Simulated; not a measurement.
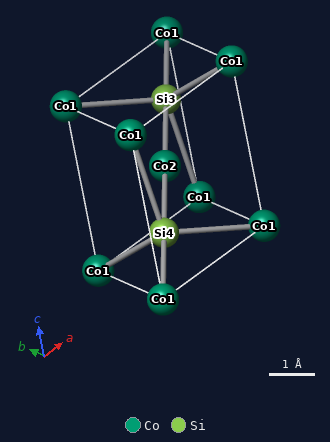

*The structure as given in the input (ball-and-stick view of the reduced cell, seen slightly off an axis; atoms are numbered from 1 in the order of the input).*

# Single-point calculation, with input and output: CoSi

The run: single-point calculation of CoSi (Pm-3m, 4 atoms in the cell). Method and program: DFT, PBE, all-electron PAW with datasets made for the crystal, scalar-relativistic, spin-polarised.

The structure derives from a Materials Project entry. It belongs to a series of runs on one base structure; here: moments start +-, datasets made for the crystal. Figures and captions count atoms from 1; the log counts them from 0 in places.

**The input**
```yaml
crystal:
  lattice:
    - [2.781334, 2.781334, 0.0]
    - [2.781334, 0.0, 2.781334]
    - [2.781334, 0.0, -2.781334]
  atoms:
    - { symbol: Co, position: [0.0, 0.0, 0.0], spin: 0.6 }
    - { symbol: Co, position: [0.0, 0.5, 0.5], spin: -0.6 }
    - { symbol: Si, position: [0.5, 0.25, 0.75] }
    - { symbol: Si, position: [0.5, 0.75, 0.25] }
magnetization:
  spin_polarized: true
kpoints:
  mp_grid: { grid: [13, 13, 13] }
scf:
  occupations: { method: fermi_dirac, width: 0.03 }
  lower_state_search: "off"
hamiltonian:
  xc: pbe
  pseudopotentials: { kind: all_electron, datasets: crystal }
output:
  forces: true
  stress: true
  eigenvalues: true
```

Machine: 2 threads of Intel Xeon (Sapphire Rapids), 16 GiB of memory available, shared host.

Launched with:
```bash
dft run input.yaml --threads 2 --pin off --max-ram 6144MiB --backend cpu --events-out ev --progress --plain --runs-dir out
```

**Log**
```
hamiltonian.pseudopotentials.datasets: crystal makes datasets for this crystal and solves the spheres of its atoms anew in each pass: cutoff 280.0 eV, the density's 1120.0 eV; recipe 012eee2b3704.33, for an error of 0.50 meV an atom under PBE, 2.0 meV for the cell; an energy difference from a run of another recipe may be off by several times the error for the cell, under r2SCAN by more, where some 0.1 meV an atom stays at smaller errors; Si in spheres of 1.106 Å, 4 of its electrons in bands; Co in spheres of 1.296 Å, 17 of its electrons in bands
band count auto-derived: 29 (N_el = 42.0; filled up to band 21; 26 by the electrons, moments and atoms)
Engine: dft, x86_64-unknown-linux-gnu
Pseudopotentials: kind: all_electron
Pseudopotential: Co, paw, valence charge 17, recommended cutoff 280 eV (normal), crystal/all_electron/pbe/scalar/gaussian/Co, Koelling and Harmon's equation, gaussian nucleus
Pseudopotential: Si, paw, valence charge 4, recommended cutoff 280 eV (normal), crystal/all_electron/pbe/scalar/gaussian/Si, Koelling and Harmon's equation, gaussian nucleus
Functional definition: PBE
  parameter kappa = 0.804
  parameter beta = 0.06672455060314922
  exchange = pbe_x(kappa = kappa, mu = beta*pi^2/3)
  correlation = pbe_c(beta = beta)
Crystal: 4 atoms, lattice volume = 43.032 Å³
Basis set: ecut = 280 eV, 459 PW (Γ), exchange–correlation on 48×48×48 points (8 copies of the dense FFT grid, shifted against one another)
Bands: 29, of which v1, the nominal top of the filled ones, is band 21 counted from 1 (20 counted from 0)
Symmetry: 48 space group operations
Space group: Fm-3m (ITA 225), of the structure as read, at distance tolerance 3.5e-5 Å
Magnetic group: BNS 225.121 (UNI 1623), of the structure as read, at distance tolerance 3.5e-5 Å
k-points: 84 of 2197
Non-local potential: Co, projectors of the file, l = 0: 3, l = 1: 3, l = 2: 2
Non-local potential: Si, projectors of the file, l = 0: 1, l = 1: 1
PAW form: soft (Blöchl's): semilocal exchange-correlation on the pseudo side does not see the compensation charge
PAW one-centre angular grid: Co, 590 points (default); XC on its mesh's 1913 points in the sphere
PAW one-centre angular grid: Si, 110 points (default); XC on its mesh's 1929 points in the sphere
Initial density: superposition of atomic densities (chi_scale 0.1, normalization cell)
Starting moments: Σ|m| = 1.2 μB on 2 of 4 sites
Starting magnetic order: antiferromagnet; a translation exchanges its spin sublattices: spin-degenerate at every k-point
Initial wavefunctions: pseudopotential atomic-orbital guess
Functional: x = pbe(κ = 0.804, μ = 0.2195149727645171), c = pbe(β = 0.06672455060314922)
iter 1 solved again at ethr=3.33e-2 eV; its pass at ethr=1.00e-1 eV (dr2=1.40e1 eV) is discarded
SCF iter   1: F=—  HF=-91623.631903 eV  |F-HF|=—  |Δ(HF+E_count)|=         —  Δρ=1.06e-1 (↑1.06e-1 ↓1.06e-1)  dr2=1.77e1  dr2_m=1.28e-1  M=0.000 μB ∫|m|=0.655 μB  β_m=0.30  ethr=3.33e-2  ⟨swp⟩=2.1  Hψ=12531  notcnv=0
preconditioner: auto → Kerker (q_TF=auto, 2.717 Å⁻¹)  [metal: Δε(μ)=0.001 eV  Ē_g=8.404 eV  σ=0.030 eV  W_gap=0.01  n_scr=14 (ndim 8)  ℏωp=28.9 eV  f_vac=0.006  D(μ)=9.69/eV (n_scr^D=168)]
spin=Collinear: Kerker preconditioning applied to the charge; magnetization (m = ρ↑ − ρ↓) channel mixes plain (no charge-response kernel on spin).
SCF iter   2: F=—  HF=-91622.351032 eV  |F-HF|=—  |Δ(HF+E_count)|=    1.28e0  Δρ=3.88e-2 (↑3.88e-2 ↓3.88e-2)  dr2=2.21e0  dr2_m=1.57e-1  M=0.000 μB ∫|m|=0.453 μB  β_m=0.30  ethr=3.33e-2  ⟨swp⟩=3.0  Hψ=5559  notcnv=0
SCF iter   3: F=—  HF=-91621.399520 eV  |F-HF|=—  |Δ(HF+E_count)|=   9.52e-1  Δρ=3.40e-2 (↑3.40e-2 ↓3.40e-2)  dr2=1.42e0  dr2_m=7.98e-2  M=0.000 μB ∫|m|=0.448 μB  β_m=0.30  ethr=5.26e-3  ⟨swp⟩=3.0  Hψ=5868  notcnv=0
iter 4 solved again at ethr=1.52e-4 eV; its pass at ethr=3.38e-3 eV (dr2=6.40e-2 eV) is discarded
SCF iter   4: F=—  HF=-91621.149098 eV  |F-HF|=—  |Δ(HF+E_count)|=   2.50e-1  Δρ=1.44e-2 (↑1.44e-2 ↓1.44e-2)  dr2=6.61e-2  dr2_m=6.80e-2  M=0.000 μB ∫|m|=0.365 μB  β_m=0.30  ethr=1.52e-4  ⟨swp⟩=2.4  Hψ=10498  notcnv=0
SCF iter   5: F=—  HF=-91621.224178 eV  |F-HF|=—  |Δ(HF+E_count)|=   7.51e-2  Δρ=1.30e-2 (↑1.30e-2 ↓1.30e-2)  dr2=8.18e-2  dr2_m=5.06e-2  M=0.000 μB ∫|m|=0.311 μB  β_m=0.30  ethr=1.52e-4  ⟨swp⟩=2.9  Hψ=5000  notcnv=0
SCF iter   6: F=—  HF=-91621.237743 eV  |F-HF|=—  |Δ(HF+E_count)|=   1.36e-2  Δρ=1.03e-2 (↑1.03e-2 ↓1.03e-2)  dr2=2.71e-2  dr2_m=3.67e-2  M=0.000 μB ∫|m|=0.266 μB  β_m=0.30  ethr=1.52e-4  ⟨swp⟩=3.0  Hψ=5377  notcnv=0
SCF iter   7: F=—  HF=-91621.236867 eV  |F-HF|=—  |Δ(HF+E_count)|=   8.77e-4  Δρ=8.15e-3 (↑8.15e-3 ↓8.15e-3)  dr2=1.34e-3  dr2_m=2.58e-2  M=0.000 μB ∫|m|=0.232 μB  β_m=0.30  ethr=6.44e-5  ⟨swp⟩=2.2  Hψ=4872  notcnv=0
SCF iter   8: F=—  HF=-91621.240155 eV  |F-HF|=—  |Δ(HF+E_count)|=   3.29e-3  Δρ=6.95e-3 (↑6.95e-3 ↓6.95e-3)  dr2=8.19e-4  dr2_m=1.88e-2  M=0.000 μB ∫|m|=0.200 μB  β_m=0.30  ethr=3.18e-6  ⟨swp⟩=3.0  Hψ=4662  notcnv=0
SCF iter   9: F=—  HF=-91621.243043 eV  |F-HF|=—  |Δ(HF+E_count)|=   2.89e-3  Δρ=5.89e-3 (↑5.89e-3 ↓5.89e-3)  dr2=1.50e-5  dr2_m=1.37e-2  M=0.000 μB ∫|m|=0.173 μB  β_m=0.30  ethr=1.95e-6  ⟨swp⟩=3.0  Hψ=4528  notcnv=0
Mixer restart at iter 9: flushing history
spin-set hold released at iteration 9 (site moments contracting): the magnetisation degrees of freedom join the quasi-Newton model from the next iteration; the mixer history was flushed
SCF iter  10: F=—  HF=-91621.244759 eV  |F-HF|=—  |Δ(HF+E_count)|=   1.72e-3  Δρ=5.04e-3 (↑5.04e-3 ↓5.04e-3)  dr2=1.30e-5  dr2_m=1.00e-2  M=0.000 μB ∫|m|=0.149 μB  β_m=0.37  ethr=3.57e-8  ⟨swp⟩=4.0  Hψ=6461  notcnv=0
SCF iter  11: F=—  HF=-91621.251253 eV  |F-HF|=—  |Δ(HF+E_count)|=   6.49e-3  Δρ=2.30e-3 (↑2.30e-3 ↓2.30e-3)  dr2=7.88e-4  dr2_m=1.91e-3  M=0.000 μB ∫|m|=0.068 μB  β_m=0.65  ethr=3.08e-8  ⟨swp⟩=4.3  Hψ=7668  notcnv=0
SCF iter  12: F=—  HF=-91621.252698 eV  |F-HF|=—  |Δ(HF+E_count)|=   1.44e-3  Δρ=1.34e-3 (↑1.34e-3 ↓1.34e-3)  dr2=3.09e-3  dr2_m=7.59e-6  M=0.000 μB ∫|m|=0.006 μB  β_m=0.50  ethr=3.08e-8  ⟨swp⟩=4.0  Hψ=8123  notcnv=0
SCF iter  13: F=—  HF=-91621.252136 eV  |F-HF|=—  |Δ(HF+E_count)|=   5.62e-4  Δρ=5.08e-4 (↑5.08e-4 ↓5.08e-4)  dr2=4.28e-4  dr2_m=7.22e-6  M=0.000 μB ∫|m|=0.006 μB  β_m=0.59  ethr=3.08e-8  ⟨swp⟩=4.1  Hψ=6940  notcnv=0
SCF iter  14: F=—  HF=-91621.252146 eV  |F-HF|=—  |Δ(HF+E_count)|=   1.05e-5  Δρ=1.93e-4 (↑1.93e-4 ↓1.93e-4)  dr2=6.22e-5  dr2_m=9.27e-7  M=0.000 μB ∫|m|=0.002 μB  β_m=0.59  ethr=3.08e-8  ⟨swp⟩=3.1  Hψ=5966  notcnv=0
SCF iter  15: F=—  HF=-91621.252141 eV  |F-HF|=—  |Δ(HF+E_count)|=   5.37e-6  Δρ=1.07e-4 (↑1.07e-4 ↓1.07e-4)  dr2=1.93e-5  dr2_m=2.77e-7  M=0.000 μB ∫|m|=0.001 μB  β_m=0.80  ethr=3.08e-8  ⟨swp⟩=3.0  Hψ=4579  notcnv=0
SCF iter  16: F=—  HF=-91621.252138 eV  |F-HF|=—  |Δ(HF+E_count)|=   2.87e-6  Δρ=1.61e-5 (↑1.61e-5 ↓1.60e-5)  dr2=4.36e-7  dr2_m=1.04e-8  M=0.000 μB ∫|m|=0.000 μB  β_m=0.86  ethr=3.08e-8  ⟨swp⟩=3.0  Hψ=4376  notcnv=0
SCF iter  17: F=—  HF=-91621.252138 eV  |F-HF|=—  |Δ(HF+E_count)|=   3.84e-8  Δρ=8.26e-6 (↑8.26e-6 ↓8.13e-6)  dr2=1.17e-7  dr2_m=9.37e-10  M=0.000 μB ∫|m|=0.000 μB  β_m=0.93  ethr=1.04e-9  ⟨swp⟩=3.1  Hψ=4984  notcnv=0
SCF iter  18: F=—  HF=-91621.252138 eV  |F-HF|=—  |Δ(HF+E_count)|=   3.37e-8  Δρ=8.68e-6 (↑8.68e-6 ↓5.41e-6)  dr2=5.02e-8  dr2_m=9.86e-9  M=0.000 μB ∫|m|=0.000 μB  β_m=0.61  ethr=2.79e-10  ⟨swp⟩=2.0  Hψ=4229  notcnv=0
iter 19 did not close the SCF: its close was put off for a magnetic moment that had not settled (scf_convergence_deferred on its scf_iter line)
SCF iter  19: F=-91621.252138 eV  HF=-91621.252138 eV  |F-HF|=2.81e-9  |Δ(HF+E_count)|=   4.43e-8  Δρ=1.29e-6 (↑1.29e-6 ↓1.11e-6)  dr2=1.89e-9  dr2_m=2.19e-10  M=0.000 μB ∫|m|=0.000 μB  β_m=0.59  ethr=1.20e-10  ⟨swp⟩=2.6  Hψ=4323  notcnv=0
SCF iter  20: F=-91621.252138 eV  HF=-91621.252138 eV  |F-HF|=3.49e-10  |Δ(HF+E_count)|=   3.58e-9  Δρ=6.13e-7 (↑6.13e-7 ↓6.13e-7)  dr2=5.22e-10  dr2_m=4.84e-12  M=0.000 μB ∫|m|=0.000 μB  ethr=4.50e-12  ⟨swp⟩=3.1  Hψ=5138  notcnv=0
WARN: the starting moments were not kept: the SCF closed with an absolute magnetisation of 6.8e-5 μB, where they sum to 1.2 μB in size (2 sites). That is at most 0.1 of that sum. Measured as dr2_m measures the in/out step, that magnetisation stands 4.1e-10 eV from none, at or under the dr2_threshold of 1.0e-7 eV: it is no larger than a step whose dr2_m would equal this threshold. The system may hold no moment; this SCF shows only that its start led to no more than that. To try another start: raise the starting moments (crystal.atoms[].spin, magnetization.per_species, magnetization.initial_magnetization, or on a non-collinear deck that types none of these the spinor_matrix: blocks that start its atoms; where the total moment is fixed, keep their sum and leave initial_magnetization as it is; typed ones take the place of any that the run laid by itself, positive ones on a crystal's lanthanoids without a Hubbard term where scf.initial_density.shell_occupations: [] is typed) or, if the notice of its spin-set hold's release reads "site moments contracting" or "site moments show no strong build", lengthen the hold (scf.mixing.spin_hold: { on: { confirm: 4 } }). Each may lead to a state that holds a moment. A second SCF, from the converged charge density, with the starting moments and any scf.initial_density.shell_occupations laid on it anew, would have followed, and was not run: the deck does not ask for one (magnetization.retry_lost_moments is false, the default). To let it run, set magnetization.retry_lost_moments: true and run the deck again, where that key's refused combinations let it; where memory then withholds it, that run's warning says so.
SCF 1 converged in 20 iterations: F = -91621.252144 eV  dr2 = 5.22e-10
  Residual-converged pass: ⟨swp⟩=2.8  Hψ=2923  notcnv=0  max |occ|·‖R‖ = 6.7e-6 eV (tolerance 6.7e-6 eV)  dr2=5.21e-10  dr2_m=4.80e-12  dr2_onsite=5.27e-10  max |Δocc| = 3.3e-12
  greatest PAW one-centre occupation: 0.996 electrons in one spin orbital (limit 2), on the Co atom at site 0 (counted from 0), in its partial waves of l = 1
```

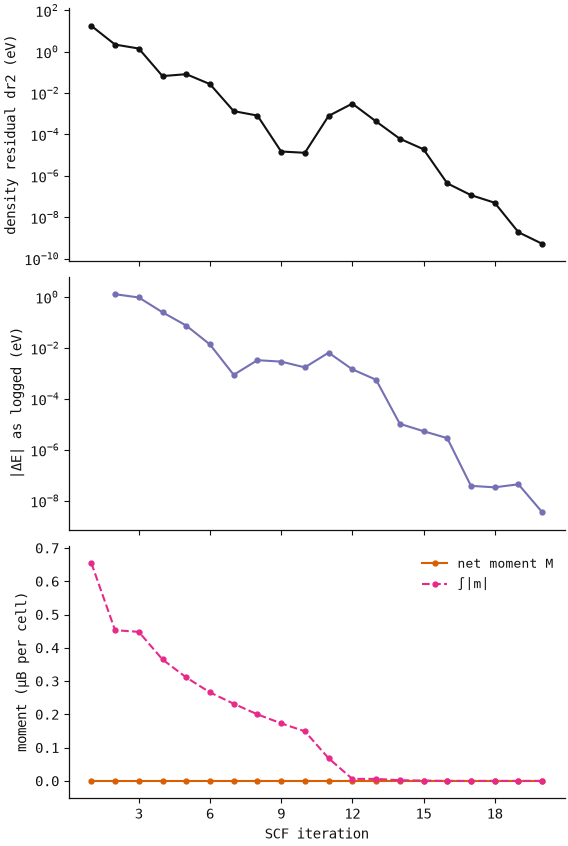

*Convergence of the self-consistent field: density residual dr2, size of the energy change and magnetic moment against the SCF iteration.*

The residual falls unevenly and jumps up by a factor of two or more 2 times on the way down. The net moment stays at 0.0 μB per cell, and ∫|m| falls to zero.

```
SCF converged after 20 iterations
Magnetization: 0.0000 μB (21.0000 up, 21.0000 down)
Absolute magnetization: 0.0001 μB (∫|ρ↑−ρ↓|)
Spin contamination: 0.0745 ħ² per cell (⟨S²⟩ above its minimum at these occupations)
Per-site moments (μB) at R_I (Å): [(2.9117035494233882e-6, 0.9935911839188726), (-2.9117738632264953e-6, 0.9935911839188726), (1.1767316523953497e-11, 0.9935911839188726), (1.1767214330951693e-11, 0.9935911839188726)]
Free energy (F): -91621.252144 eV
Harris-Foulkes:  -91621.252144 eV  (|F-HF|=3.49e-10)
Internal energy: -91621.238865 eV  (E = F + TS)
E sigma→0 (E₀):  -91621.245504 eV
Entropy (-TS):   -0.013278 eV (-3.320 meV/atom)
Past the cutoff: the bands carry plane waves up to 1.75 times it, of which those up to 1.5 times it add -0.000420 eV an atom, each by itself; the spheres take 0.000205 eV an atom off the energy for waves past 1.75 times it
By the cutoff:   a pressure is off by up to 0.008 GPa (1.2 times the spheres' own share and the shells' term, over an atom's volume, and 0.004 GPa: a bound that held against runs at twice the plane waves)
Past the cutoffs: a stress includes 0.0012 GPa for waves and charges beyond them, in addition to the slope of what the spheres take
In the spheres:  the bands' charges fall short by 4.5e-7 e at most (sound up to 1e-3)
Fermi energy:    18.706759 eV
--- Per-component energies (eV) ---
  E_band       = -399.184408
  E_kinetic    = 308.308244
  E_local      = -3703.820868  (includes V_loc(G=0)·N_el)
  E_nonlocal   = -1661.747291
  E_hartree    = 2074.935882
  E_xc         = -153.529025
  E_vxc        = -193.748695  (∫ρ·V_xc dr)
  E_paw        = -94037.866685  (= ΣΔE_a)
  E_vpaw       = -9895.439403  (= ΣTr[D̂ρ^β])
  E_ewald      = -5044.908837
  E_smearing   = -0.013278  (= −TS)
  E_closure    = 10597.389714  (closes the sum)
  Σ components = -91621.252144   (vs F -91621.252144, Δ=0.00e0)
  The terms above E_closure are by the made datasets' own strengths, without shells solved beside the bands.
--- Forces (eV/Å), atoms counted from 1 ---
  atom   1  Co    -0.00000000    -0.00000000     0.00000000
  atom   2  Co    -0.00000000     0.00000000    -0.00000000
  atom   3  Si    -0.00000000     0.00000000     0.00000000
  atom   4  Si     0.00000000    -0.00000000    -0.00000000
  max |Σ_I F_I| component: 5.41e-28 eV/Å
--- Stress (GPa, compression-positive) ---
       -0.586487       0.000000      -0.000000
       -0.000000      -0.586487       0.000000
       -0.000000       0.000000      -0.586487
  P = ⅓ Tr σ = -0.5865 GPa (-5.865 kbar)
--- Band table (eV; the first three rows and the last of 168) ---
  k-point 0 ↑: bands = ["-76.3101", "-76.2970", "-39.6580", "-39.6580", "-39.6580", "-39.6119", "-39.6119", "-39.6119", "4.5298", "12.9202", "12.9202", "12.9202", "15.0201", "15.0201", "17.0827", "17.5132", "17.5132", "17.5132", "18.3291", "18.3291", "20.0917", "20.0917", "20.0917", "21.7670", "21.7670", "21.7670"]
  k-point 1 ↑: bands = ["-76.3099", "-76.2972", "-39.6574", "-39.6574", "-39.6574", "-39.6127", "-39.6126", "-39.6126", "4.6154", "12.6761", "12.9642", "12.9642", "15.0111", "15.0111", "17.3576", "17.4313", "17.4728", "17.4728", "18.1767", "18.1767", "19.4310", "20.1497", "20.1497", "21.6335", "21.6335", "21.7280"]
  k-point 2 ↑: bands = ["-76.3093", "-76.2977", "-39.6556", "-39.6554", "-39.6554", "-39.6150", "-39.6146", "-39.6146", "4.8705", "12.0628", "13.0938", "13.0938", "14.9837", "14.9837", "17.2018", "17.3529", "17.3529", "17.8298", "17.8298", "18.0358", "18.3271", "20.2444", "20.2444", "21.3258", "21.3258", "21.6380"]
  k-point 83 ↓: bands = ["-76.3038", "-76.3031", "-39.6670", "-39.6669", "-39.6389", "-39.6322", "-39.6051", "-39.6049", "8.8971", "9.3074", "11.1751", "11.3465", "14.9723", "15.2586", "15.9445", "15.9747", "16.4207", "16.4952", "17.0641", "17.1948", "18.4748", "18.5064", "21.7295", "22.0695", "23.0012", "23.9483"]
```

**Key numbers**

- outcome: converged
- space group (tolerance 0.01 Å): Pm-3m (221)
- electrons in bands (core shells apart): 42
- free energy: −91621.2521 eV
- Fermi energy: 18.707 eV
- net moment of the cell: 0.00 μB
- integrated absolute moment: 0.00 μB
- pressure: −0.59 GPa
- largest force (length of the vector): under 0.001 eV/Å
- wall time: 26 s (CPU time 50 s)
- peak memory: 0.94 GiB

**Notes**

The program warns: some starting moments were not kept.
